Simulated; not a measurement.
# CH5B2N: one molecule under many settings

Aim: run CH5B2N under a spread of inputs, and see what each costs and gives.

Computed with an electronic-structure code, Gaussian basis. Level: the settings change from run to run.

1 further run of the same task is left out (it didn't finish).

### 1 The molecule

The structure was relaxed beforehand with PBE0-D4 in a triple-zeta def2 set.

9 atoms, charge 0, spin multiplicity 1.

Atoms are counted from 1 here; the program's logs count them from 0.

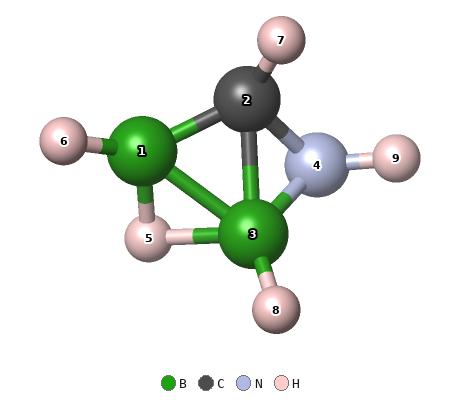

The geometry (boron green, carbon dark grey, nitrogen light blue, hydrogen pink); atoms are numbered from 1 in the order of the file.

### 2 B3LYP/pcseg-2

This run has charge +1, multiplicity 2, atoms shaken by 0.03 Å, density fitting with def2-universal-jkfit.

in.yaml

```yaml
crystal:
  periodic: [false, false, false]
  atoms:
    - {symbol: B, position_ang: [-0.440735, 1.119525, 0.258214]}
    - {symbol: C, position_ang: [0.817451, 0.398448, 0.125288]}
    - {symbol: B, position_ang: [-0.580604, -0.575641, -0.203173]}
    - {symbol: N, position_ang: [0.707039, -0.680245, -0.918744]}
    - {symbol: H, position_ang: [-1.245571, 0.573629, -0.699413]}
    - {symbol: H, position_ang: [-0.929923, 1.854901, 1.028291]}
    - {symbol: H, position_ang: [1.628336, 0.260059, 0.854908]}
    - {symbol: H, position_ang: [-1.198217, -1.480671, 0.240292]}
    - {symbol: H, position_ang: [1.285607, -1.488156, -0.779298]}
basis:
  gaussian: {orbitals: pcseg-2, fitting: {mean_field: def2-universal-jkfit}}
total_charge: 1
magnetization: {spin_polarized: true, initial_magnetization: 1}
hamiltonian: {xc: {name: B3LYP}}
output: {forces: true}
```

The run is started by

```sh
> dft run in.yaml --threads 2 --pin off --events-out ev --progress --plain --max-ram 4352MiB
```

The program printed, shortened:

```text
Functional definition: B3LYP
  name "B3LYP"
  cite "Stephens, Devlin, Chabalowski & Frisch, J. Phys. Chem. 98, 11623 (1994) doi:10.1021/j100096a001"
  cite "Becke, Phys. Rev. A 38, 3098 (1988) doi:10.1103/PhysRevA.38.3098"
  cite "Lee, Yang & Parr, Phys. Rev. B 37, 785 (1988) doi:10.1103/PhysRevB.37.785"
  cite "Vosko, Wilk & Nusair, Can. J. Phys. 58, 1200 (1980) doi:10.1139/p80-159"
[...]
392 factors; integrals over basis functions are off by at most 1.1e0 eV
[...]
mean field -3952.68447438 eV, -145.2584752077 hartree, gradient 3.3e-5 eV, S^2 0.756668; 0 other end points of the search recorded, 0 dependent functions left out
[...]
reference -3952.68472307 eV, -145.2584843468 hartree; 14, 13 occupied and 176, 177 virtual orbitals, 392 factors
Total energy: -3952.68472307 eV, -145.2584843468 hartree
Atom 0 at    -0.440735     1.119525     0.258214 Å, force    -1.233235     0.750704    -0.179341 eV/Å
Atom 1 at     0.817451     0.398448     0.125288 Å, force     2.171236    -3.251995    -1.462713 eV/Å
Atom 2 at    -0.580604    -0.575641    -0.203173 Å, force    -0.282685    -0.956227    -1.461840 eV/Å
Atom 3 at     0.707039    -0.680245    -0.918744 Å, force    -1.106280     3.208545     3.402851 eV/Å
Atom 4 at    -1.245571     0.573629    -0.699413 Å, force     0.228492    -0.313473     0.824934 eV/Å
Atom 5 at    -0.929923     1.854901     1.028291 Å, force    -0.023363     0.174554    -0.275704 eV/Å
Atom 6 at     1.628336     0.260059     0.854908 Å, force    -0.297645     0.396751    -0.422987 eV/Å
Atom 7 at    -1.198217    -1.480671     0.240292 Å, force    -0.191664     0.441845     0.064958 eV/Å
Atom 8 at     1.285607    -1.488156    -0.779298 Å, force     0.735142    -0.450705    -0.490157 eV/Å
Dipole moment:     0.039896    -0.080445     0.121912 e Å
```

Wall time 3.7 s (2 threads of Arm Neoverse V2, shared host).

Largest force 4.806 eV/Å, ⟨S²⟩ 0.757.

### 3 B3LYP5/def2-TZVPD

Set apart from the defaults: charge +1, multiplicity 2, high accuracy.

in.yaml

```yaml
crystal:
  periodic: [false, false, false]
  atoms:
    - {symbol: B, position_ang: [-0.430043, 1.079642, 0.257142]}
    - {symbol: C, position_ang: [0.828766, 0.351951, 0.089539]}
    - {symbol: B, position_ang: [-0.531401, -0.591413, -0.152658]}
    - {symbol: N, position_ang: [0.698719, -0.653416, -0.928779]}
    - {symbol: H, position_ang: [-1.220150, 0.578192, -0.638945]}
    - {symbol: H, position_ang: [-0.915369, 1.843356, 1.017157]}
    - {symbol: H, position_ang: [1.609948, 0.259193, 0.837784]}
    - {symbol: H, position_ang: [-1.228679, -1.439155, 0.296041]}
    - {symbol: H, position_ang: [1.276711, -1.474649, -0.794382]}
basis:
  gaussian: {orbitals: def2-TZVPD}
total_charge: 1
magnetization: {spin_polarized: true, initial_magnetization: 1}
hamiltonian: {xc: {name: B3LYP5}}
accuracy: high
output: {forces: true}
```

The command is unchanged.

The program printed, shortened:

```text
Functional definition: B3LYP5
  name "B3LYP5"
  cite "Stephens, Devlin, Chabalowski & Frisch, J. Phys. Chem. 98, 11623 (1994) doi:10.1021/j100096a001"
  cite "Becke, Phys. Rev. A 38, 3098 (1988) doi:10.1103/PhysRevA.38.3098"
  cite "Lee, Yang & Parr, Phys. Rev. B 37, 785 (1988) doi:10.1103/PhysRevB.37.785"
  cite "Vosko, Wilk & Nusair, Can. J. Phys. 58, 1200 (1980) doi:10.1139/p80-159"
[...]
3191 factors; integrals over basis functions are off by at most 3.8e-9 eV
[...]
mean field -3950.05707532 eV, -145.1619200732 hartree, gradient 7.1e-8 eV, S^2 0.756144; 0 other end points of the search recorded, 0 dependent functions left out
[...]
reference -3950.05711740 eV, -145.1619216196 hartree; 14, 13 occupied and 179, 180 virtual orbitals, 3191 factors
Total energy: -3950.05711740 eV, -145.1619216196 hartree
Atom 0 at    -0.430043     1.079642     0.257142 Å, force    -1.338146     1.528743     0.308885 eV/Å
Atom 1 at     0.828766     0.351951     0.089539 Å, force     2.066638    -1.819824    -0.645623 eV/Å
Atom 2 at    -0.531401    -0.591413    -0.152658 Å, force    -1.684359    -0.924503    -1.531453 eV/Å
Atom 3 at     0.698719    -0.653416    -0.928779 Å, force    -0.100566     1.354374     2.749395 eV/Å
Atom 4 at    -1.220150     0.578192    -0.638945 Å, force    -0.189593    -0.501479     0.434085 eV/Å
Atom 5 at    -0.915369     1.843356     1.017157 Å, force     0.207916     0.032072    -0.312997 eV/Å
Atom 6 at     1.609948     0.259193     0.837784 Å, force     0.287038     0.221573    -0.272799 eV/Å
Atom 7 at    -1.228679    -1.439155     0.296041 Å, force     0.130371     0.303679     0.057148 eV/Å
Atom 8 at     1.276711    -1.474649    -0.794382 Å, force     0.620702    -0.194637    -0.786640 eV/Å
Dipole moment:     0.059693    -0.106654     0.125376 e Å
```

Run time: 24 s. Hardware: 2 threads of Arm Neoverse V2, shared host; peak memory 1.1 GiB.

Largest force 3.067 eV/Å, ⟨S²⟩ 0.756.

### 4 wB97/def2-mTZVPP

Set apart from the defaults: atoms shaken by 0.15 Å, a point charge of 0.50 e beside it, the search for lower states set to off.

in.yaml

```yaml
crystal:
  periodic: [false, false, false]
  atoms:
    - {symbol: B, position_ang: [-0.255066, 1.130451, 0.188016]}
    - {symbol: C, position_ang: [0.796172, 0.526551, -0.102771]}
    - {symbol: B, position_ang: [-0.378469, -0.547339, -0.454515]}
    - {symbol: N, position_ang: [0.755273, -0.570361, -0.878437]}
    - {symbol: H, position_ang: [-1.101345, 0.726489, -0.761721]}
    - {symbol: H, position_ang: [-0.763595, 1.924194, 1.156673]}
    - {symbol: H, position_ang: [1.784651, 0.244330, 0.733712]}
    - {symbol: H, position_ang: [-1.410368, -1.338679, 0.572066]}
    - {symbol: H, position_ang: [1.456592, -1.703078, -0.829432]}
basis:
  gaussian: {orbitals: def2-mTZVPP, point_charges: [{charge: 0.50, position_ang: [5.264, 0.187, -0.365]}]}
hamiltonian: {xc: {name: wB97}}
scf: {lower_state_search: off}
output: {forces: true}
```

Launched as before.

The program printed, shortened:

```text
Functional definition: wB97
  name "wB97"
  cite "Chai & Head-Gordon, J. Chem. Phys. 128, 084106 (2008) doi:10.1063/1.2834918"
  cite "Becke, J. Chem. Phys. 107, 8554 (1997) doi:10.1063/1.475007"
[...]
  # The coefficients of nought are those of the uniform gas.
[...]
      + integral(e_c_pw_opposite_spin*poly(b97_u_opposite, 1, cos1, cos2, cos3, cos4))
[...]
976 factors; their error is unknown
349 factors; integrals over basis functions are off by at most 2.9e-5 eV
[...]
mean field -3953.04029576 eV, -145.2715514022 hartree, gradient 7.4e-6 eV, S^2 0.000000; 0 other end points of the search recorded, 0 dependent functions left out
[...]
reference -3953.04028435 eV, -145.2715509829 hartree; 14, 14 occupied and 92, 92 virtual orbitals, 976 factors
Total energy: -3953.04028435 eV, -145.2715509829 hartree
Atom 0 at    -0.255066     1.130451     0.188016 Å, force   -12.322215     8.055341     3.316092 eV/Å
Atom 1 at     0.796172     0.526551    -0.102771 Å, force    15.932241    -4.585884     4.241483 eV/Å
Atom 2 at    -0.378469    -0.547339    -0.454515 Å, force   -14.635958    -1.143715     8.821425 eV/Å
Atom 3 at     0.755273    -0.570361    -0.878437 Å, force    13.209386    -9.635268    -9.241877 eV/Å
Atom 4 at    -1.101345     0.726489    -0.761721 Å, force     0.095583     0.328405     0.180195 eV/Å
Atom 5 at    -0.763595     1.924194     1.156673 Å, force     1.022005    -1.780826    -2.124216 eV/Å
Atom 6 at     1.784651     0.244330     0.733712 Å, force    -3.127484     1.641245    -2.092683 eV/Å
Atom 7 at    -1.410368    -1.338679     0.572066 Å, force     2.612253     1.554993    -2.917264 eV/Å
Atom 8 at     1.456592    -1.703078    -0.829432 Å, force    -2.792669     5.519058    -0.174880 eV/Å
Dipole moment:     0.161716    -0.483092    -0.083222 e Å
Checks for a lower state left out: stability, starts, cluster_reference, orbital_swaps, neighbouring_geometries, increment
```

Run time: 2.4 s. Hardware: 2 threads of Arm Neoverse V2, shared host.

Largest force 18.781 eV/Å, dipole 2.48 D.

### 5 B2GP-PLYP/aug-cc-pVDZ

This run has atoms shaken by 0.08 Å, relativity set to none.

in.yaml

```yaml
crystal:
  periodic: [false, false, false]
  atoms:
    - {symbol: B, position_ang: [-0.402582, 1.154497, 0.343197]}
    - {symbol: C, position_ang: [0.708919, 0.383596, 0.121820]}
    - {symbol: B, position_ang: [-0.583692, -0.617912, -0.337920]}
    - {symbol: N, position_ang: [0.614438, -0.662707, -0.839185]}
    - {symbol: H, position_ang: [-1.176714, 0.467758, -0.577951]}
    - {symbol: H, position_ang: [-0.894068, 1.819642, 0.895026]}
    - {symbol: H, position_ang: [1.587941, 0.275147, 0.785380]}
    - {symbol: H, position_ang: [-1.111134, -1.497846, 0.244038]}
    - {symbol: H, position_ang: [1.295453, -1.497703, -0.752166]}
basis:
  gaussian: {orbitals: aug-cc-pVDZ}
hamiltonian: {xc: {name: B2GP-PLYP}, pseudopotentials: {relativity: none}}
output: {forces: true}
```

Launched as before.

The program printed, shortened:

```text
Functional definition: B2GP-PLYP
  name "B2GP-PLYP"
  cite "Karton, Tarnopolsky, Lamère, Schatz & Martin, J. Phys. Chem. A 112, 12868 (2008) doi:10.1021/jp801805p"
  cite "Becke, Phys. Rev. A 38, 3098 (1988) doi:10.1103/PhysRevA.38.3098"
  cite "Lee, Yang & Parr, Phys. Rev. B 37, 785 (1988) doi:10.1103/PhysRevB.37.785"
[...]
1345 factors; integrals over basis functions are off by at most 6.4e-4 eV
[...]
mean field -3947.07420335 eV, -145.0523015501 hartree, gradient 2.4e-6 eV, S^2 0.000000; 0 other end points of the search recorded, 0 dependent functions left out
4 core orbitals not correlated: weight in the atoms' cores, before any rotation towards them, 1.000 or more for the frozen orbitals, at most 0.000 for the correlated occupied ones
reference -3947.07435941 eV, -145.0523072852 hartree; 10, 10 occupied and 123, 123 virtual orbitals, 1345 factors
second order -15.81208692 eV of doubles, -0.00000000 eV of singles
[...]
Total energy: -3952.76671070 eV, -145.2614973367 hartree
Atom 0 at    -0.402582     1.154497     0.343197 Å, force     0.961089    -4.411505    -4.805808 eV/Å
Atom 1 at     0.708919     0.383596     0.121820 Å, force     5.166338    -0.758237     1.367627 eV/Å
Atom 2 at    -0.583692    -0.617912    -0.337920 Å, force    -5.100755    -1.243680     4.084799 eV/Å
Atom 3 at     0.614438    -0.662707    -0.839185 Å, force     7.264365    -2.267433    -4.244974 eV/Å
Atom 4 at    -1.176714     0.467758    -0.577951 Å, force    -1.160597     1.300671    -0.689915 eV/Å
Atom 5 at    -0.894068     1.819642     0.895026 Å, force    -4.009932     5.296360     4.515453 eV/Å
Atom 6 at     1.587941     0.275147     0.785380 Å, force    -0.539577     0.162751    -0.122132 eV/Å
Atom 7 at    -1.111134    -1.497846     0.244038 Å, force    -0.760549    -0.105610    -0.029883 eV/Å
Atom 8 at     1.295453    -1.497703    -0.752166 Å, force    -1.820383     2.026681    -0.075167 eV/Å
Dipole moment:     0.138872    -0.252219     0.087018 e Å
```

It took 8.5 s on 2 threads of Arm Neoverse V2, shared host; peak memory 0.5 GiB.

Largest force 8.714 eV/Å, dipole 1.44 D.

[end of part 1 of 2]
